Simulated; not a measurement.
System: Sr3SnO (Pm-3m), space group Pm-3m.

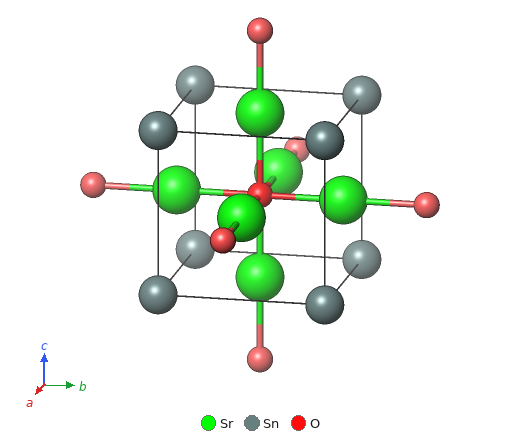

The structure (strontium green, tin teal, oxygen red). Some periodic images of atoms are drawn too.

```
Sr Sn O
1.0
     5.09211    0.00000    0.00000
     0.00000    5.09211    0.00000
     0.00000    0.00000    5.09211
Sr Sn O
3 1 1
Direct
  0.00000 0.50000 0.50000
  0.50000 0.00000 0.50000
  0.50000 0.50000 0.00000
  0.00000 0.00000 0.00000
  0.50000 0.50000 0.50000
```

Level of theory: DFT PBEsol, scalar-relativistic, plane waves, PAW; PAW set soft_1. Run with cutoff 420 eV, 8×8×8 k-mesh, 2×2×2 q-mesh, Methfessel-Paxton occupations, smearing width 0.2 eV, PAW set soft 1. With no gap, or one that is small against the smearing, the frequencies hang on the k mesh and the smearing, most of all near Kohn anomalies. Spin-orbit coupling is left out, which can matter for the heavy elements here. The PAW files were made for PBE and serve the other functionals too.

Phonopy on the run's constants, 11x11x11 mesh, Gaussian sigma 2.7 cm-1. Interpolated from a 2×2×2 q mesh.

**Question.** Give the partial phonon density of states against wavenumber at this level of theory.

The top quarter of the spectrum is 98 % motion of O, the lightest element. The most distinct maxima of the partial phonon density of states (O) lie at 256, 273, 294 and 320 cm⁻¹, the highest at 256 cm⁻¹.

The partial phonon density of states has structure finer than the step of the table below, so its rows give means over 20 cm⁻¹, whole bins alone (the curve runs from -10 to 364 cm⁻¹). Peaks (cm⁻¹: height): O 256.1: 0.0799, 272.6: 0.0637, 293.8: 0.0514, 319.7: 0.0524; Sn 86.6: 0.206; Sr 53.6: 0.0655, 65.4: 0.0679, 86.6: 0.0861, 105.4: 0.0816, 133.7: 0.0975.

The partial phonon density of states by wavenumber; means over each step; values in 1/cm⁻¹/cell:

| wavenumber (cm⁻¹) | O | Sn | Sr |
| --- | --- | --- | --- |
| 0 | 3.8e-6 | 3.5e-5 | 7.8e-5 |
| 20 | 9.1e-5 | 7.5e-4 | 0.00207 |
| 40 | 4.6e-4 | 0.00481 | 0.0341 |
| 60 | 7.6e-4 | 0.0112 | 0.0614 |
| 80 | 6.0e-4 | 0.0904 | 0.0641 |
| 100 | 3.2e-4 | 0.0392 | 0.0691 |
| 120 | 4.4e-4 | 0.00289 | 0.0694 |
| 140 | 3.9e-4 | 4.7e-4 | 0.0835 |
| 160 | 3.6e-5 | 6.8e-5 | 0.0226 |
| 180 | 7.6e-5 | 7.2e-5 | 0.0230 |
| 200 | 7.2e-5 | 8.0e-6 | 0.0156 |
| 220 | 4.1e-6 | 0 | 0.00209 |
| 240 | 0.00845 | 9.0e-6 | 2.7e-4 |
| 260 | 0.0350 | 4.7e-5 | 9.6e-4 |
| 280 | 0.0264 | 5.8e-5 | 5.6e-4 |
| 300 | 0.0313 | 8.3e-5 | 4.8e-4 |
| 320 | 0.0392 | 1.0e-4 | 4.9e-4 |
| 340 | 0.00639 | 6.5e-6 | 1.9e-4 |

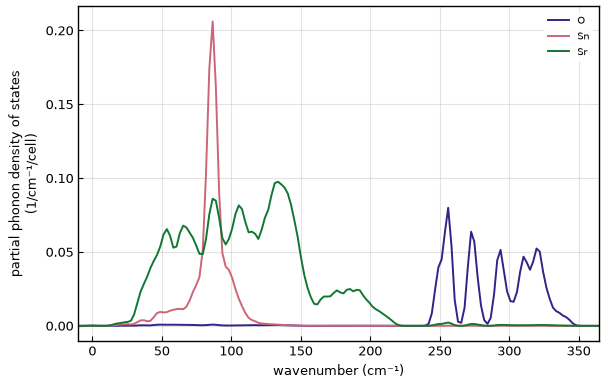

Partial phonon density of states, plotted against wavenumber.

The run (DFPT phonons, PBEsol, Sr3SnO, 5 atoms, k-mesh 8×8×8, cutoff 420 eV, q-mesh 2×2×2) took 11 min on 4 threads of Intel Xeon at 2.50GHz (Skylake/Cascade Lake), shared host.

[Logs are printed without paths, hosts, clocks, repeated set-up lines and the standing remarks that a program may print on its own settings, such as how far it seeks lower states.]

[Hosts, paths, dates, database ids (printed as entryN), source tags and the programs' standing remarks are cut or masked in the printed files.]
